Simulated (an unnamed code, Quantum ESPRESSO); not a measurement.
# KBr (Pm-3m): Raman and infrared activity, part 3 of 3

Wanted: vibrational spectra of KBr (Pm-3m) from linear and non-linear response.

Quantum ESPRESSO 8.0 development, patched; DFT LDA, scalar-relativistic, plane waves, PseudoDojo norm-conserving pseudopotentials.

So far, mean static dielectric tensor (ions relaxed, fixed cell): step 6 (zone-centre analysis) 7.41. The relaxed cell has a = 3.827 Å (conventional setting).

### 8. Sum rules set otherwise: a sum rule for molecules or wires on a crystal

This rule also removes rotations, which suits molecules and not a crystal; it is tried to see the harm.

dynmat.in reads:

```
&INPUT
  fildyn = 'g.dyn'
  asr    = 'zero-dim'
  fileig = 'dynmat.eig'
  lperm  = .true.
/
```

On the command line:

```console
dynmat.x -in dynmat.in > dynmat.out
```

The program printed:

```text
[banner, memory and clock lines left out]
Program DYNMAT v.8.0dev

     Reading Dynamical Matrix from file g.dyn
     ...Force constants read
     ...epsilon and Z* read
     ...Raman cross sections read
     Warning: this looks like a crystal, not a molecule in a box: use asr = 'crystal'
     Acoustic Sum Rule: || Z*(ASR) - Z*(orig)|| =    9.022912E-03
     Acoustic Sum Rule: ||dyn(ASR) - dyn(orig)||=    6.326631E-02
     Message from routine dynmat:
     WARNING: the charges keep any dipole. Ignore the strengths of the modes set to zero; with q typed a rigid rotation may get a frequency
     A direction for q was not specified:TO-LO splitting will be absent

     Polarizability (A^3 units)
     multiply by 0.582871 for Clausius-Mossotti correction (not under assume_isolated = 'mt')
         9.578558    0.000000    0.000000
         0.000000    9.578558    0.000000
         0.000000    0.000000    9.578558

     IR activities are in (D/A)^2/amu units

# mode   [cm-1]    [THz]      IR
    1     -0.00   -0.0000    0.6381
    2     -0.00   -0.0000    0.5017
    3     -0.00   -0.0000    0.0463
    4      0.00    0.0000    0.7201
    5      0.00    0.0000    0.6181
    6    106.10    3.1808    1.2621

Electronic dielectric permittivity tensor (relative, adimensional)
         3.146935    0.000000    0.000000
         0.000000    3.146935    0.000000
         0.000000    0.000000    3.146935

 ... with zone-center polar mode contributions
         4.568646    1.421711    1.421711
         1.421711    4.568646    1.421711
         1.421711    1.421711    4.568646
```

The program raised no error, yet the settings are not those of a careful run.

The fault: a sum rule for molecules or wires on a crystal; 2 optical modes are projected out to zero frequency, as if they were rotations, and the static dielectric tensor is spoilt.

For a crystal the rule has to be 'simple' or 'crystal'.

Zone-centre frequencies as printed; negative means imaginary. Modes:

| mode | frequency (cm⁻¹) |
| --- | --- |
| 1 | 0 |
| 2 | 0 |
| 3 | 0 |
| 4 | 0 |
| 5 | 0 |
| 6 | 106.1 |

### 9. Modes along a direction of q (1 0 0)

A longitudinal polar mode sets up a macroscopic field that stiffens it; the term hangs on the direction from which q goes to zero.

dynmat.in reads:

```
&INPUT
  fildyn = 'g.dyn'
  asr    = 'simple'
  fileig = 'dynmat.eig'
  q(1)   = 1.0
  q(2)   = 0.0
  q(3)   = 0.0
/
```

On the command line:

```console
dynmat.x -in dynmat.in > dynmat.out
```

The program printed:

```text
[banner, memory and clock lines left out]
Program DYNMAT v.8.0dev

     Reading Dynamical Matrix from file g.dyn
     ...Force constants read
     ...epsilon and Z* read
     ...Raman cross sections read

     Polarizability (A^3 units)
     multiply by 0.582871 for Clausius-Mossotti correction (not under assume_isolated = 'mt')
         9.578558    0.000000    0.000000
         0.000000    9.578558    0.000000
         0.000000    0.000000    9.578558

     IR activities are in (D/A)^2/amu units

# mode   [cm-1]    [THz]      IR
    1     -0.00   -0.0000    0.0000
    2     -0.00   -0.0000    0.0000
    3     -0.00   -0.0000    0.0000
    4    106.10    3.1809    1.2621
    5    106.10    3.1809    1.2621
    6    162.84    4.8817    1.2621
```

Numbers from this step:

```
highest mode moved by the LO-TO term : 162.8 cm⁻¹
```

Zone-centre frequencies as printed; negative means imaginary. Modes:

```
mode  frequency (cm⁻¹)
   1                 0
   2                 0
   3                 0
   4             106.1
   5             106.1
   6             162.8
```

The field moves one mode, from 106 to 163 cm⁻¹; the others stay.

### 10. The same in the unnamed code

A second program on the same cell, potentials, cutoff and meshes tests the implementation of the phonon response, not its convergence. Its field response is summed in its own way. Its k mesh is centred on Γ.

This step: DFT LDA, scalar-relativistic, plane waves, PseudoDojo norm-conserving pseudopotentials (unnamed code).

input.yaml reads:

```yaml
crystal:
  lattice:
    - [3.827339785, 0.0, 0.0]
    - [0.0, 3.827339785, 0.0]
    - [0.0, 0.0, 3.827339785]
  atoms:
    - { symbol: K, position: [0.0, 0.0, 0.0] }
    - { symbol: Br, position: [0.5, 0.5, 0.5] }
kpoints:
  mp_grid: { grid: [6, 6, 6] }
hamiltonian:
  xc: lda
  pseudopotentials: { kind: nc, accuracy: standard }
scf:
  occupations: { method: fixed }
output:
  eigenvalues: true
basis:
  ecutwfc: 979.61
phonons:
  method: dfpt
  dielectric: true
  rigid_motions: translations
  raman: true
```

On the command line:

```console
dft run input.yaml --threads 2 --pin off --max-ram 4096MiB --backend cpu --events-out ev --progress --plain --runs-dir out
```

The program printed:

```text
Engine: dft, x86_64-unknown-linux-gnu
Pseudopotentials: kind: nc
Pseudopotential: K, nc, valence charge 9, recommended cutoff 979.609905 eV (normal), K.nc.paw (PseudoDojo's, or run here from an input of PseudoDojo's; its table is named by hamiltonian.pseudopotentials.accuracy)
Pseudopotential: Br, nc, valence charge 7, recommended cutoff 598.650497 eV (normal), Br.nc.paw (PseudoDojo's, or run here from an input of PseudoDojo's; its table is named by hamiltonian.pseudopotentials.accuracy)
Functional definition: SPW92
  exchange = slater_x
  correlation = pw_c
Crystal: 2 atoms, lattice volume = 56.065 Å³
Basis set: ecut = 979.61 eV, 3887 PW (Γ), exchange–correlation on 80×80×80 points (8 copies of the dense FFT grid, shifted against one another)
Bands: 12, of which v1, the nominal top of the filled ones, is band 8 counted from 1 (7 counted from 0)
Symmetry: 48 space group operations
k-points: 40 of 216 (irreducible under 8 space group operations, time reversal used)
Non-local potential: K, projectors of the file, l = 0: 2, l = 1: 2, l = 2: 2
Non-local potential: Br, projectors of the file, l = 0: 2, l = 1: 2, l = 2: 2
Initial density: superposition of atomic densities (chi_scale 0.1, normalization cell, long waves kept (reshape's long-wave potential 0.00 eV rms))
Initial wavefunctions: pseudopotential atomic-orbital guess
Functional: x = slater, c = lda
SCF iter   1: F=—  HF=-1247.826823 eV  |F-HF|=—  |Δ(HF+E_count)|=         —  Δρ=4.12e-2  dr2=1.58e0  ethr=3.10e-3  ⟨swp⟩=6.4  Hψ=3136  notcnv=0  defer=68
preconditioner: auto → none  [insulator: Δε(μ)=2.941 eV  Ē_g=14.651 eV  n_scr=6 (ndim 8)  ℏωp=18.6 eV  f_vac=0.000  ε∞_Penn≈2.6]
SCF iter   2: F=—  HF=-1247.142076 eV  |F-HF|=—  |Δ(HF+E_count)|=   6.85e-1  Δρ=8.89e-3  dr2=5.06e-2  ethr=3.10e-3  ⟨swp⟩=3.7  Hψ=1466  notcnv=0  defer=66
SCF iter   3: F=—  HF=-1247.128973 eV  |F-HF|=—  |Δ(HF+E_count)|=   1.31e-2  Δρ=3.88e-3  dr2=6.32e-3  ethr=3.16e-4  ⟨swp⟩=2.0  Hψ=679  notcnv=0  defer=72
SCF iter   4: F=—  HF=-1247.128398 eV  |F-HF|=—  |Δ(HF+E_count)|=   5.75e-4  Δρ=7.41e-4  dr2=2.10e-4  ethr=3.95e-5  ⟨swp⟩=4.0  Hψ=857  notcnv=0  defer=74
SCF iter   5: F=—  HF=-1247.128437 eV  |F-HF|=—  |Δ(HF+E_count)|=   4.00e-5  Δρ=5.38e-5  dr2=1.45e-6  ethr=1.31e-6  ⟨swp⟩=2.6  Hψ=707  notcnv=0  defer=74
SCF iter   6: F=—  HF=-1247.128441 eV  |F-HF|=—  |Δ(HF+E_count)|=   3.56e-6  Δρ=1.14e-5  dr2=9.19e-8  ethr=9.04e-9  ⟨swp⟩=2.7  Hψ=860  notcnv=0  defer=70
SCF iter   7: F=—  HF=-1247.128441 eV  |F-HF|=—  |Δ(HF+E_count)|=   2.83e-8  Δρ=2.26e-6  dr2=2.09e-9  ethr=5.75e-10  ⟨swp⟩=2.5  Hψ=795  notcnv=0  defer=70
SCF iter   8: F=-1247.128441 eV  HF=-1247.128441 eV  |F-HF|=4.46e-11  |Δ(HF+E_count)|=  3.82e-10  Δρ=2.93e-7  dr2=6.16e-11  ethr=1.00e-12  ⟨swp⟩=14.1  Hψ=4755  notcnv=0
SCF 1 converged in 8 iterations: F = -1247.128441 eV  dr2 = 6.16e-11
DFPT response loops at Γ: preconditioner auto → none (the input reference at scf.mixing.eps_inf says where Resta's filter doesn't serve); β = 0.50; Broyden in place of MSR1
── the response to a field inside a basis, on 10×10×10 k-points: an SCF that follows is theirs, and a resumed run solves both again ──
Bands: 9, of which v1, the nominal top of the filled ones, is band 8 counted from 1 (7 counted from 0)
k-points: 35 of 1000
Initial density: handed on by an earlier stage of this run
Initial wavefunctions: pseudopotential atomic-orbital guess (no wavefunctions were taken with the density)
Eigensolver: Dense (35 Hₖ)
SCF iter   1: F=—  HF=-1247.127638 eV  |F-HF|=—  |Δ(HF+E_count)|=         —  Δρ=5.77e-5  dr2=3.55e-7  ethr=1.00e-1
preconditioner: auto → none  [insulator: Δε(μ)=4.359 eV  Ē_g=13.561 eV  n_scr=6 (ndim 8)  ℏωp=18.6 eV  f_vac=0.000  ε∞_Penn≈2.9]
SCF iter   2: F=—  HF=-1247.127638 eV  |F-HF|=—  |Δ(HF+E_count)|=   2.99e-7  Δρ=2.89e-5  dr2=6.21e-8  ethr=2.22e-9
SCF iter   3: F=—  HF=-1247.127638 eV  |F-HF|=—  |Δ(HF+E_count)|=   1.10e-7  Δρ=6.64e-6  dr2=6.44e-9  ethr=3.88e-10
SCF iter   4: F=-1247.127639 eV  HF=-1247.127639 eV  |F-HF|=2.73e-12  |Δ(HF+E_count)|=   4.75e-9  Δρ=1.47e-7  dr2=6.35e-12  ethr=4.02e-11
SCF 1 converged in 4 iterations: F = -1247.127639 eV  dr2 = 6.35e-12
DFPT response loops at Γ: mixed as the last ones told, above
DFPT response loops at Γ: mixed as the last ones told, above
WARN: field response: ε∞ stands inside a basis, on 10×10×10 points; the force constants stand on the 6×6×6 k-mesh, whose period is 13.72 times the interband length at k = (0.0000, 0.0000, 0.0000), direct gap 4.356 eV, under 14: take them and everything formed from them as unconverged, and compare with a denser kpoints.mp_grid
SCF converged after 8 iterations
Free energy (F): -1247.128441 eV
Harris-Foulkes:  -1247.128441 eV  (|F-HF|=4.46e-11)
Internal energy: -1247.128441 eV  (E = F + TS)
E sigma→0 (E₀):  -1247.128441 eV
Fermi energy:    3.519272 eV
--- Per-component energies (eV) ---
  E_band       = -104.091028
  E_kinetic    = 400.347453
  E_local      = -840.920096  (includes V_loc(G=0)·N_el)
  E_nonlocal   = 179.504562
  E_hartree    = 209.369411
  E_xc         = -311.488536
  E_vxc        = -261.761911  (∫ρ·V_xc dr)
  E_ewald      = -883.941236
  E_smearing   = -0.000000  (= −TS)
  E_closure    = 0.000000  (closes the sum)
  Σ components = -1247.128441   (vs F -1247.128441, Δ=0.00e0)
--- Band table (eV; the first three rows and the last of 40) ---
  k-point 0: bands = [... 4 lower, -8.2323, 3.1967, 3.1967, 3.1967, 7.5527, 8.8430, 8.8430, 13.3145]
  k-point 1: bands = [... 4 lower, -8.1882, 2.4513, 3.1920, 3.1920, 8.2656, 9.0833, 9.6249, 13.2345]
  k-point 2: bands = [... 4 lower, -8.0866, 1.3832, 3.1808, 3.1808, 9.5093, 9.7556, 11.1734, 13.2526]
  k-point 39: bands = [... 4 lower, -8.4244, 1.5746, 1.5746, 1.5746, 11.0010, 11.0010, 11.0010, 13.3851]
--- Phonons (Γ-DFPT): 2 representative perturbations + reference, on 40 of 216 k-points (Σ response iterations 7) ---
  k mesh reduced under 8 symmetry operations, with k and −k counted as one. Each operation leaves every solved perturbation unchanged. A smaller set is not considered because the run solves the response to a homogeneous field
  ASR residual: 3.877e-4 → 0.000e0 eV/Å²; symmetrization residual: 3.806e-8 eV/Å²
  ASR residual per site (eV/Å²): 3.88e-4 1.46e-4
  Γ frequencies (cm⁻¹): 0.00 0.00 0.00 106.09 106.09 106.09
  ε∞ (high-frequency dielectric tensor):
        3.132199     0.000000     0.000000
        0.000000     3.132199     0.000000
        0.000000     0.000000     3.132199
  ε⁰ (static dielectric tensor: ions relaxed, cell fixed):
        7.368411    -0.000000    -0.000000
       -0.000000     7.368411     0.000000
       -0.000000     0.000000     7.368411
  ε⁰ − ε∞ (ionic part):
        4.236212    -0.000000    -0.000000
       -0.000000     4.236212     0.000000
       -0.000000     0.000000     4.236212
  softest optical mode at Γ: 106.09 cm⁻¹; the repairs (sum rule, projections) moved no ω² at Γ by more than (1.64 cm⁻¹)²
  Born effective charges Z* (e; rows j = field, columns β = displacement):
    site 0:
         1.19427    0.00000    0.00000
        -0.00000    1.19427    0.00000
        -0.00000    0.00000    1.19427
    site 1:
        -1.19427   -0.00000    0.00000
         0.00000   -1.19427    0.00000
         0.00000    0.00000   -1.19427
  Z* charge neutrality: 2.828e-4 e pre-enforcement
  solved inside a basis spanned on kpoints, on 10×10×10 k-points: ε∞ is read to err by 6.9e-3, Z* by 9.6e-3 e (field_mesh: kpoints solves on kpoints); Z* is corrected for what the basis lacks
  Raman tensors (in the event stream and the table raman_tensors.tsv): an entry may err by 1.2e-3 Å², one of the second-order susceptibility by 2.5e-20 pm/V (basis, points and sum rule); their sum over the sites missed zero by 6.565e-21 Å² ahead of its enforcement
  optical modes at Γ without the LO–TO term, one row a degenerate level:
      ω (cm⁻¹)  modes    IR ((D/Å)²/amu)  static Raman (Å⁴/amu)  depolarisation
        106.09      3             3.7603                 0.0000               —
  optical modes at Γ + LO–TO along q̂ = [1.0000, 0.0000, 0.0000]:
      ω (cm⁻¹)  modes    IR ((D/Å)²/amu)  static Raman (Å⁴/amu)  depolarisation
        106.09      2             2.5068                 0.0000               —
        162.73      1             1.2534                 0.0000               —
  optical modes at Γ + LO–TO along q̂ = [0.0000, 1.0000, 0.0000]:
      ω (cm⁻¹)  modes    IR ((D/Å)²/amu)  static Raman (Å⁴/amu)  depolarisation
        106.09      2             2.5068                 0.0000               —
        162.73      1             1.2534                 0.0000               —
  optical modes at Γ + LO–TO along q̂ = [0.0000, 0.0000, 1.0000]:
      ω (cm⁻¹)  modes    IR ((D/Å)²/amu)  static Raman (Å⁴/amu)  depolarisation
        106.09      2             2.5068                 0.0000               —
        162.73      1             1.2534                 0.0000               —
```

Run time: 58 s. Hardware: 2 threads; peak memory 0.81 GiB.

Read from the output:

| Quantity | Value |
| --- | --- |
| sum-rule residual before enforcement | 3.88e-4 eV/Å² |
| miss of the charge sum rule | 2.83e-4 e |
| estimated error of the dielectric tensor | 0.006861 |
| estimated error of the Born charges | 0.009577 e |
| mean high-frequency dielectric constant | 3.132 |
| largest Born charge in size (third of the trace) | 1.194 e |
| mean static dielectric constant | 7.368 |
| highest mode moved by the LO-TO term | 162.7 cm⁻¹ |

Transverse modes. Infrared lines, with heights relative to the strongest:

```csv
position (cm⁻¹),label,"IR intensity ((D/Å)²/amu), degenerate modes summed, relative"
106,T1u,100
```

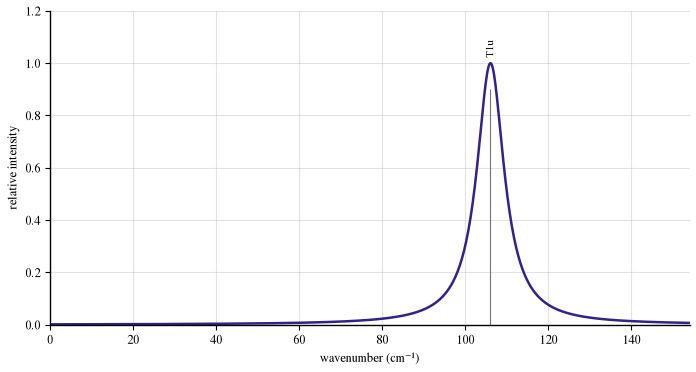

The infrared spectrum, broadened with Lorentzians of width 8 cm⁻¹; bars mark the lines.

The log warns that the force constants on this k mesh are to be taken as unconverged.

### 11. The two compared: QE PseudoDojo and the unnamed code, PseudoDojo

Worked out from the results:

| Property | Result |
| --- | --- |
| root-mean-square difference | 0.01 cm⁻¹ |
| largest difference | 0.01 cm⁻¹ |

Frequencies side by side, by row:

| q (reciprocal lattice) | mode | QE PseudoDojo (cm⁻¹) | unnamed code, PseudoDojo (cm⁻¹) |
| --- | --- | --- | --- |
| 0 0 0 | 1 | 0 | 0 |
| 0 0 0 | 2 | 0 | 0 |
| 0 0 0 | 3 | 0 | 0 |
| 0 0 0 | 4 | 106.1 | 106.1 |
| 0 0 0 | 5 | 106.1 | 106.1 |
| 0 0 0 | 6 | 106.1 | 106.1 |

The two runs side by side. Further quantities:

```
                                                                               quantity  QE PseudoDojo  unnamed, PseudoDojo
                                                                                mean ε∞          3.147               3.132
largest Born charge in size (e; the first before, the second after the charge sum rule)          1.202               1.194
                                                       summed IR intensity ((D/Å)²/amu)          3.786                3.76
```

At the zone centre the largest difference (acoustic modes at Γ apart) is 0.009 % of the highest mode.

### 12. What came out

| Quantity | Value |
| --- | --- |
| space group after relaxation | Pm-3m |
| volume per atom | 28.0 Å³ |
| gap on the k-mesh | 4.03 eV |
| highest optical zone-centre mode (no LO-TO term) | 106.1 cm⁻¹ |
| highest mode moved by the LO-TO term | 162.8 cm⁻¹ |
| mean high-frequency dielectric constant | 3.15 |
| largest Born charge in size (third of the trace) | 1.20 e |
| mean static dielectric constant | 7.41 |
| imaginary optical modes at the zone centre (no q mesh in this session) | none |
| largest difference from the unnamed code, PseudoDojo | 0.01 cm⁻¹ |

**Reading.** No mode is Raman active in this structure; the strongest infrared line lies at 106 cm⁻¹. At the LDA level the optical modes of KBr (Pm-3m) at the zone centre (no LO-TO term) lie at 106 cm⁻¹. Along the directions run, the highest mode that the macroscopic field moves lies at 163 cm⁻¹. Lattice motion raises the mean dielectric constant from 3.147 to 7.412. The Born charge of Br is -1.202 e against a formal charge of -1, somewhat above it. The Lyddane-Sachs-Teller relation holds: (ωLO/ωTO)² is 2.36 and ε₀/ε∞ is 2.36. QE PseudoDojo and the unnamed code, PseudoDojo agree to 0.01 cm⁻¹ (0.009 % of the highest mode compared) on all solved modes but the acoustic ones at Γ, without the LO-TO term. These are harmonic frequencies at zero temperature: anharmonic shifts and linewidths and thermal expansion are left out. The unnamed code's log warns that force constants on this k mesh are to be taken as unconverged, an error that the frequencies of both programs share. The build is a development version in which the Raman tensors of release 7.5 are mended; dynmat.x leaves out the electro-optic term of LO lines. The structure comes from a database and need not be the phase that is stable at ambient conditions.

[Host names and launcher messages were left out of these logs when they were recorded.]

[Logs are printed without paths, hosts, clocks, repeated set-up lines and the standing remarks that a program may print on its own settings, such as how far it seeks lower states.]

[Hosts, paths, dates, database ids (printed as entryN), source tags and the programs' standing remarks are cut or masked in the printed files.]
